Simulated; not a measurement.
System: Sr, space group Im-3m (No. 229).

The given structure:
```cif
data_structure
_symmetry_space_group_name_H-M 'P 1'
_symmetry_Int_Tables_number 1
_cell_length_a 4.1652
_cell_length_b 4.1652
_cell_length_c 4.1652
_cell_angle_alpha 109.471
_cell_angle_beta 109.471
_cell_angle_gamma 109.471
_cell_volume 55.63
loop_
_atom_site_label
_atom_site_type_symbol
_atom_site_fract_x
_atom_site_fract_y
_atom_site_fract_z
_atom_site_occupancy
Sr1 Sr 0.00000 0.00000 0.00000 1
```

How it was computed, with an electronic-structure code: volume, enthalpy and cell of a crystal along a series of hydrostatic pressures at zero temperature, keeping its symmetry; changes are against the given cell; the k mesh follows the cell and the gap; plane waves with PAW datasets, Γ-centred k mesh. Level: r2SCAN, no spin polarisation.

wave cutoff 500 eV; occupations Gaussian; k mesh at zero pressure 12×12×12; smearing width at zero pressure 0.1 eV.

What does the calculation give for the volume change against applied pressure? The applied pressure takes the values −2, 0, 2, 5, 10, 20, 40 GPa.

The volume change falls from 30.95 % at applied pressure −2 GPa to −60.01 % at 40 GPa. The solid is metallic at every point.

```json
{"applied pressure (GPa)": "-2", "volume change (%)": "30.95"}
{"applied pressure (GPa)": "0", "volume change (%)": "0.00"}
{"applied pressure (GPa)": "2", "volume change (%)": "-13.19"}
{"applied pressure (GPa)": "5", "volume change (%)": "-24.65"}
{"applied pressure (GPa)": "10", "volume change (%)": "-35.56"}
{"applied pressure (GPa)": "20", "volume change (%)": "-47.85"}
{"applied pressure (GPa)": "40", "volume change (%)": "-60.01"}
```

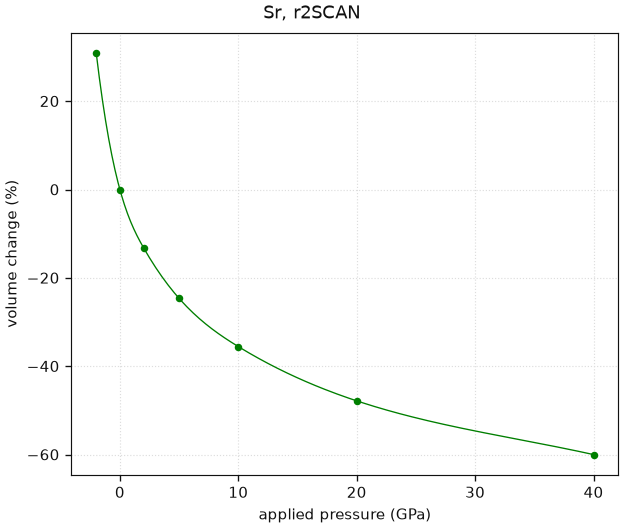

Time and hardware: 7 timed runs behind this took 40 to 71 s of wall time each (median 44 s), on one thread of AMD EPYC (Zen 3) or Arm Neoverse N1. Of these: r2SCAN cell relaxation, 47 s. Launch command of the longest: `dft run input.yaml --threads 1 --pin off --max-ram 2560MiB --backend cpu --events-out ev --progress --plain --runs-dir out`. The hosts were shared, so the times are rough. The program was a development build.
